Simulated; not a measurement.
## Lattice dynamics of HgS (Cinnabar, P3_221)

Wanted: phonon frequencies of HgS (Cinnabar, P3_221) and what follows from them.

Calculated with an electronic-structure code; DFT PBEsol, scalar-relativistic, plane waves, PAW; PAW set soft_1.

## Step 1: Starting point

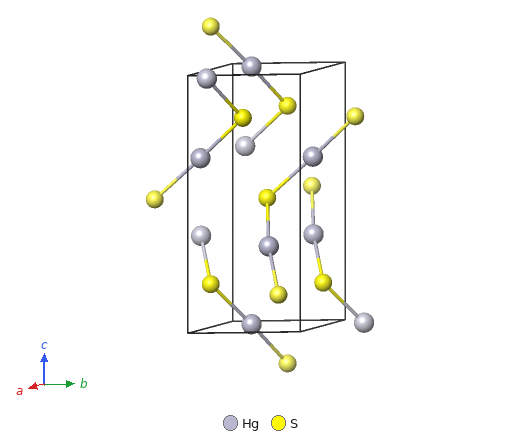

Start, viewed slightly off an axis; mercury light grey, sulfur yellow. Some periodic images of atoms are drawn too.

## Step 2: Relaxation

Harmonic phonons are second derivatives at a point where the forces vanish, and they are wanted at zero stress, so atoms and cell are relaxed first.

input.yaml reads:

```yaml
crystal:
  lattice:
    - [4.145, 0.0, 0.0]
    - [-2.0725, 3.5896752987, 0.0]
    - [0.0, 0.0, 9.496]
  atoms:
    - { symbol: Hg, position: [0.7198, 0.0, 0.6666666667] }
    - { symbol: Hg, position: [0.0, 0.7198, 0.3333333333] }
    - { symbol: Hg, position: [0.2802, 0.2802, 0.0] }
    - { symbol: S, position: [0.4889, 0.0, 0.1666666667] }
    - { symbol: S, position: [0.0, 0.4889, 0.8333333333] }
    - { symbol: S, position: [0.5111, 0.5111, 0.5] }
kpoints:
  mp_grid: { grid: [9, 9, 4] }
hamiltonian:
  xc: pbesol
  pseudopotentials: { kind: paw, paw: { folder: soft_1 }, xc_functional: pbe }
scf:
  occupations: { method: gaussian, width: 0.02 }
output:
  forces: true
  stress: true
  eigenvalues: true
relax:
  adjacent_minimum: "off"
  f_tol: 0.005
  max_steps: 80
  cell: { stress_tol: 0.05 }
```

On the command line:

```
> dft run input.yaml --threads 8 --pin off --max-ram 15360MiB --backend cpu --events-out ev --progress --plain --runs-dir out
```

Numbers of over 12 decimals in the logs are rounded to 6 here.

The program printed:

```text
Engine: dft, aarch64-unknown-linux-gnu
Pseudopotentials: kind: paw
Pseudopotential: Hg, paw, valence charge 20, recommended cutoff 420 eV (normal), soft_1/Hg.paw
Pseudopotential: S, paw, valence charge 6, recommended cutoff 420 eV (normal), soft_1/S.paw
Functional definition: PBEsol
  exchange = pbesol_x
  correlation = pbesol_c
Crystal: 6 atoms, lattice volume = 141.293 Å³
Basis set: ecut = 420 eV, 2683 PW (Γ), exchange–correlation on 60×60×128 points (8 copies of the dense FFT grid, shifted against one another)
Bands: 47, of which v1, the nominal top of the filled ones, is band 39 counted from 1 (38 counted from 0)
Symmetry: 6 space group operations
Space group: P3221 (ITA 154), of the structure as read, at distance tolerance 5.2e-5 Å
k-points: 43 of 324 (time reversal used)
Non-local potential: Hg, projectors of the file, l = 0: 3, l = 1: 2, l = 2: 2, l = 3: 1
Non-local potential: S, projectors of the file, l = 0: 2, l = 1: 2, l = 2: 1
PAW form: soft (Blöchl's): semilocal exchange-correlation on the pseudo side does not see the compensation charge
PAW frozen core: Hg, regenerated for the run's functional, and the local potential with it (the file was generated under x = pbe(κ = 0.804, μ = 0.219515), c = pbe(β = 0.066725))
PAW frozen core: S, regenerated for the run's functional, and the local potential with it (the file was generated under x = pbe(κ = 0.804, μ = 0.219515), c = pbe(β = 0.066725))
PAW one-centre angular grid: Hg, 590 points (default); XC on 64 Gauss nodes
PAW one-centre angular grid: S, 110 points (default); XC on 64 Gauss nodes
Initial density: superposition of atomic densities (chi_scale 0.1, normalization cell, long waves kept (reshape's long-wave potential 0.00 eV rms))
Initial wavefunctions: pseudopotential atomic-orbital guess
Functional: x = pbesol(κ = 0.804, μ = 0.123457), c = pbesol(β = 0.046)
SCF iter   1: F=—  HF=-43665.910998 eV  |F-HF|=—  |Δ(HF+E_count)|=         —  Δρ=2.85e-2  dr2=1.02e0  ethr=3.10e-3  ⟨swp⟩=8.1  Hψ=8827  notcnv=0
preconditioner: auto → Resta (q_TF=auto, 2.471 Å⁻¹)  ε∞=6.2  [insulator: Δε(μ)=1.532 eV  Ē_g=10.084 eV  σ=0.020 eV  W_gap=1.00  n_scr=36 (ndim 8)  ℏωp=23.0 eV  f_vac=0.010  D(μ)=0.00/eV (n_scr^D=0)  ε∞_Penn≈6.2]
SCF iter   2: F=—  HF=-43665.712923 eV  |F-HF|=—  |Δ(HF+E_count)|=   1.98e-1  Δρ=1.54e-2  dr2=2.51e-1  ethr=1.31e-3  ⟨swp⟩=2.0  Hψ=2575  notcnv=0  defer=136
SCF iter   3: F=—  HF=-43665.649958 eV  |F-HF|=—  |Δ(HF+E_count)|=   6.30e-2  Δρ=2.48e-3  dr2=7.82e-3  ethr=3.21e-4  ⟨swp⟩=2.8  Hψ=2688  notcnv=0  defer=136
SCF iter   4: F=—  HF=-43665.650193 eV  |F-HF|=—  |Δ(HF+E_count)|=   2.35e-4  Δρ=7.20e-4  dr2=5.93e-4  ethr=1.00e-5  ⟨swp⟩=2.2  Hψ=3732  notcnv=0  defer=138
SCF iter   5: F=—  HF=-43665.650262 eV  |F-HF|=—  |Δ(HF+E_count)|=   6.88e-5  Δρ=2.02e-4  dr2=4.62e-5  ethr=7.60e-7  ⟨swp⟩=2.3  Hψ=3311  notcnv=0  defer=138
[...]
SCF 6 converged in 5 iterations: F = -43665.658212 eV  dr2 = 7.12e-12
relax step   6: F+E_penalty+E_count = -43665.65821218 eV  Δ(F+E_penalty+E_count) = +3.440e-4 eV  max|allowed force component| = 1.082e-3 eV/Å  Δτ_max = 0.0000 Å  P = -0.004 GPa  Ω = 139.676 Å³  stress off target by 7.01e-3 GPa  SCF on the basis re-selected at this cell (its energy is not comparable with the rows above)  (5 SCF iters)
basis re-selected at this cell: Δ(F+E_penalty+E_count) = +3.440e-4 eV, ΔP = -0.001 GPa vs the last step (what re-selecting the basis moved, of the pressure what is left beyond the Pulay correction that the steps carried, after the strain that the cell walked since its last selection, with what the two solves' SCF thresholds leave and, on support functions, any second-order correction that the steps lacked; it is no m [...]
SCF converged after 5 iterations
Free energy (F): -43665.658212 eV
Harris-Foulkes:  -43665.658212 eV  (|F-HF|=2.91e-11)
Internal energy: -43665.658212 eV  (E = F + TS)
E sigma→0 (E₀):  -43665.658212 eV
Fermi energy:    9.611660 eV
--- Per-component energies (eV) ---
  E_band       = -1419.642459
  E_kinetic    = 2038.571689
  E_local      = -9649.732779  (includes V_loc(G=0)·N_el)
  E_nonlocal   = 363.873469
  E_hartree    = 4109.413431
  E_xc         = -888.329993
  E_vxc        = -991.494009  (∫ρ·V_xc dr)
  E_paw        = -31214.985242  (= ΣΔE_a)
  E_vpaw       = -1399.688979  (= ΣTr[D̂ρ^β])
  E_aug_tail   = 0.001307  (compensation charges beyond the density's cutoff)
  E_ewald      = -8425.642070
  E_core_change = 1.171977  (= ΣΔE_core)
  E_smearing   = -0.000000  (= −TS)
  E_closure    = 0.000000  (closes the sum)
  Σ components = -43665.658212   (vs F -43665.658212, Δ=0.00e0)
--- Forces (eV/Å), atoms counted from 1 ---
  atom   1  Hg    -0.00036322    -0.00000000     0.00000000
  atom   2  Hg     0.00018161    -0.00031456    -0.00000000
  atom   3  Hg     0.00018161     0.00031456     0.00000000
  atom   4  S     -0.00108211     0.00000000     0.00000000
  atom   5  S      0.00054106    -0.00093714     0.00000000
  atom   6  S      0.00054106     0.00093714    -0.00000000
  max |Σ_I F_I| component: 1.06e-16 eV/Å
--- Stress (GPa, compression-positive) ---
       -0.007014       0.000000      -0.000000
       -0.000000      -0.007014       0.000000
       -0.000000       0.000000       0.001428
  P = ⅓ Tr σ = -0.0042 GPa (-0.042 kbar)
--- Band table (eV; the first three rows and the last of 43) ---
  k-point 0: bands = [... 35 lower, 7.5716, 8.6324, 8.9610, 8.9610, 10.2286, 12.1474, 12.1474, 13.8092, ... 4 higher]
  k-point 1: bands = [... 35 lower, 7.6923, 8.7980, 8.9218, 8.9921, 10.4874, 11.8379, 11.9586, 13.6365, ... 4 higher]
  k-point 2: bands = [... 35 lower, 7.6493, 8.9058, 8.9612, 8.9612, 11.1465, 11.1465, 11.8097, 13.6360, ... 4 higher]
  k-point 42: bands = [... 35 lower, 6.9339, 6.9381, 6.9381, 8.4222, 11.5883, 12.2839, 12.2839, 13.8664, ... 4 higher]
--- Relaxed structure (5 steps of the walk, 5 accepted, 1 SCFs on fresh bases) ---
  F+E_penalty+E_count = -43665.65821218 eV   max|allowed force component| = 1.082e-3 eV/Å   (the final SCF, on the basis selected at the relaxed cell)
  cell:  # Å, volume = 139.6758 Å³
    - [4.140326, 0, -1.586094825939717e-18]
    - [-2.070163, 3.585627, 7.930474129698568e-19]
    - [-3.633668628973516e-18, 0, 9.408521]
  atoms:
    - { symbol: Hg, position: [0.710596, 0, 0.666667] }
    - { symbol: Hg, position: [1.1131484535561013e-16, 0.710596, 0.333333] }
    - { symbol: Hg, position: [0.289404, 0.289404, 0] }
    - { symbol: S, position: [0.499514, 0, 0.166667] }
    - { symbol: S, position: [5.624250846399405e-17, 0.499514, 0.833333] }
    - { symbol: S, position: [0.500486, 0.500486, 0.5] }
```

It took 16 s on 8 threads of Arm Neoverse V2, shared host; peak memory 0.68 GiB; 2 min of CPU time.

Relaxation path:

| step | energy less that of the first step (eV) | largest force component (eV/Å) | pressure (GPa) | volume (Å³) |
| --- | --- | --- | --- | --- |
| 1 | 0.0000 | 0.1673 | 0.47 | 141.29 |
| 2 | -0.0060 | 0.0306 | 0.17 | 140.53 |
| 3 | -0.0071 | 0.0179 | -0.09 | 140.79 |
| 4 | -0.0080 | 0.0112 | -0.07 | 140.08 |
| 5 | -0.0083 | 0.0011 | 0.00 | 139.68 |
| 6* | -0.0079 | 0.0011 | 0.00 | 139.68 |

Relaxation steps marked * repeat the geometry before them on a plane-wave basis chosen anew for their cell, so energy and pressure can jump there.

Forces are held to the 6 operations that the run works with; a distortion that breaks them can't arise in this run.

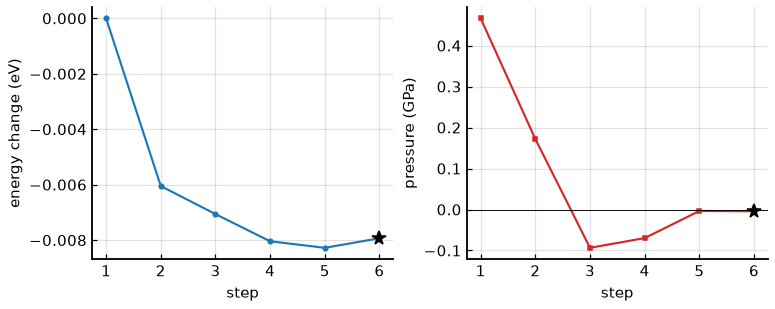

Energy and pressure along the relaxation. Stars mark steps on a basis chosen anew.

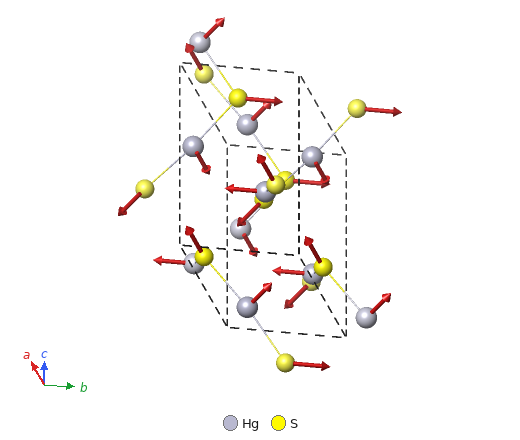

Displacements in the relaxation, exaggerated, measured against the changing cell; the longest in the cell stands for 0.04 Å. Some periodic images of atoms are drawn too.

| conventional cell, symmetrised | before | after | change |
| --- | --- | --- | --- |
| a (Å) | 4.145 | 4.140 | -0.1 % |
| b (Å) | 4.145 | 4.140 | -0.1 % |
| c (Å) | 9.496 | 9.409 | -0.9 % |
| volume (Å³/atom) | 23.55 | 23.28 | -1.1 % |

The atoms that moved most (Å, as changes of fractional coordinates times the final cell):

| atom | dx | dy | dz | length |
| --- | --- | --- | --- | --- |
| S5 | -0.022 | 0.038 | 0.000 | 0.044 |
| S6 | -0.022 | -0.038 | 0.000 | 0.044 |
| S4 | 0.044 | 0.000 | 0.000 | 0.044 |
| Hg1 | -0.038 | 0.000 | 0.000 | 0.038 |
| Hg3 | 0.019 | 0.033 | 0.000 | 0.038 |
| Hg2 | 0.019 | -0.033 | 0.000 | 0.038 |

The relaxed structure:

```xyz
6
Lattice="4.1403 0.0000 0.0000 -2.0702 3.5856 0.0000 0.0000 0.0000 9.4085" Properties=species:S:1:pos:R:3 pbc="T T T"
Hg    2.9421    0.0000    6.2723
Hg   -1.4710    2.5479    3.1362
Hg    0.5991    1.0377    0.0000
S     2.0682    0.0000    1.5681
S    -1.0341    1.7911    7.8404
S     1.0361    1.7946    4.7043
```

Numbers from this step:

| Item | Value |
| --- | --- |
| pressure | -0.004200 GPa |
| gap on the k-mesh | 1.235 eV |
| volume per atom | 23.28 Å³ |
| direct gap on mesh | 1.268 eV |

In this step the volume went from 23.55 to 23.28 Å³/atom.

## Step 3: Tight relaxation

Phonons need a cell at rest on their own settings, so the relaxation is repeated with tight tolerances on forces and stress on the k mesh and occupations of the first response run.

input.yaml, the sections that differ from step 2:

```yaml
crystal:
  lattice:
    - [4.1403257605, 0.0, 0.0]
    - [-2.0701628802, 3.5856272885, 0.0]
    - [0.0, 0.0, 9.4085209308]
  atoms:
    - { symbol: Hg, position: [0.7105960424, 0.0, 0.6666666667] }
    - { symbol: Hg, position: [0.0, 0.7105960424, 0.3333333333] }
    - { symbol: Hg, position: [0.2894039576, 0.2894039576, 0.0] }
    - { symbol: S, position: [0.499514326, 0.0, 0.1666666667] }
    - { symbol: S, position: [0.0, 0.499514326, 0.8333333333] }
    - { symbol: S, position: [0.500485674, 0.500485674, 0.5] }
scf:
  occupations: { method: fixed }
relax:
  adjacent_minimum: "off"
  f_tol: 0.001
  max_steps: 60
  cell: { stress_tol: 0.01 }
# kpoints, hamiltonian, output: as in step 2
```

The program printed:

```text
[...]
Crystal: 6 atoms, lattice volume = 139.676 Å³
Basis set: ecut = 420 eV, 2683 PW (Γ), exchange–correlation on 60×60×128 points (8 copies of the dense FFT grid, shifted against one another)
Bands: 47, of which v1, the nominal top of the filled ones, is band 39 counted from 1 (38 counted from 0)
Symmetry: 6 space group operations
[...]
k-points: 43 of 324 (time reversal used)
[...]
- [4.140008, -2.8865095733217553e-11, 0]
    - [-2.070004, 3.585352, 0]
    - [0, 0, 9.409238]
  atoms:
    - { symbol: Hg, position: [0.710557, 0, 0.666667] }
    - { symbol: Hg, position: [-1.1102231202187291e-16, 0.710557, 0.333333] }
    - { symbol: Hg, position: [0.289443, 0.289443, 0] }
    - { symbol: S, position: [0.499498, 0, 0.166667] }
    - { symbol: S, position: [-2.7755599514022076e-17, 0.499498, 0.833333] }
    - { symbol: S, position: [0.500502, 0.500502, 0.500000] }
[key lines of the parts left out:]
SCF converged after 7 iterations
Free energy (F): -43665.658212 eV
Fermi energy:    8.995527 eV
P = ⅓ Tr σ = 0.0007 GPa (0.007 kbar)
```

Elapsed: 8.7 s, on 8 threads; peak memory 0.66 GiB; 66 s of CPU time.

Little changed from the start: no atom moved by 0.005 Å and no cell edge by 0.1 %.

This step gave:

```yaml
pressure: 7.11e-4 GPa
gap_on_the_k_mesh: 1.234 eV
direct_gap_on_mesh: 1.267 eV
```

The largest force component left is 0.13 meV/Å and the pressure is 0.001 GPa, within the tolerances set. The cell now holds 23.28 Å³/atom.

(Part 1 of 2 ends here.)

[Logs are printed without paths, hosts, clocks, repeated set-up lines and the standing remarks that a program may print on its own settings, such as how far it seeks lower states.]

[Hosts, paths, dates, database ids (printed as entryN), source tags and the programs' standing remarks are cut or masked in the printed files.]
